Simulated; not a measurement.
# Which axis? Three views of LaRu₂As₂

LaRu₂As₂, tetragonal, space group I4/mmm (No. 139); a = 4.165 Å and c = 10.563 Å. This is the relaxed structure, by PBEsol.

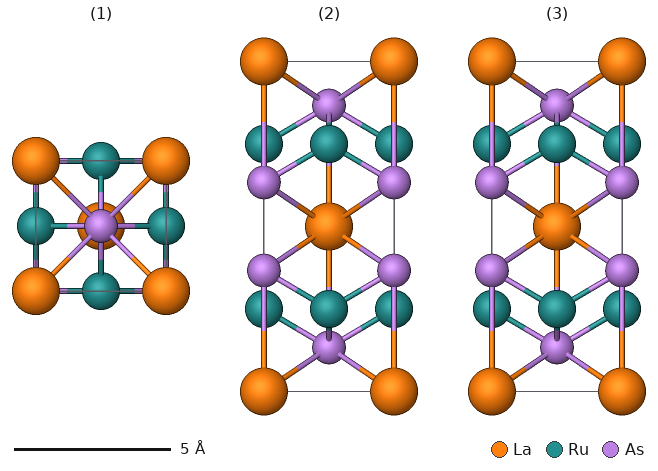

**Which panel looks down c?** Panel (1). Down c the outline of a tetragonal cell is a square, 4.16 Å on a side. The other two show rectangles of 4.16 by 10.56 Å.

Atoms that lie behind one another merge in such a view: the 27 balls drawn show at 17 places down a, 17 places down b and 9 places down c.

The structure is taken as given: this run doesn't tell whether it is the form that the compound takes at room conditions.

Run time: 47 s on 2 threads of Arm Neoverse V2, shared host (cell relaxation, PBEsol, LaAs2Ru2, 5 atoms, k-mesh 8×8×8, cutoff 420 eV).
